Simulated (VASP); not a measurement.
# The band structure of InSe, by element

InSe (space group P6₃/mmc, No. 194), with a = 4.042 Å and c = 17.428 Å. Calculated in VASP with the r²SCAN functional (7 × 7 × 2 k-points). The size of the dots shows how much of each state lies on each element, as shares of the weight projected on atoms.

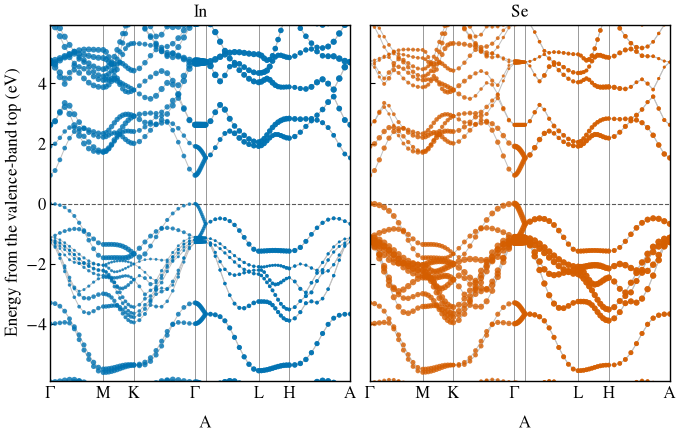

At the valence-band top, at Γ, 76 % of the weight lies on Se and 24 % on In. At the conduction-band bottom, at Γ, 52 % of the weight lies on In and 48 % on Se. Both band edges lie at Γ on this path. The smallest gap on the path, 0.94 eV, is a vertical one to within 0.01 eV. Spin–orbit coupling is left out; with In in the crystal it would split and shift some of these bands, gaps included. The run says nothing on whether this crystal structure is the stable one.

Run time: 6.8 min on 8 MPI ranks of Intel Xeon Platinum 8488C (Sapphire Rapids), shared host (VASP, SCF and bands, r2SCAN, InSe, 8 atoms, k-mesh 7×7×2, cutoff 400 eV).
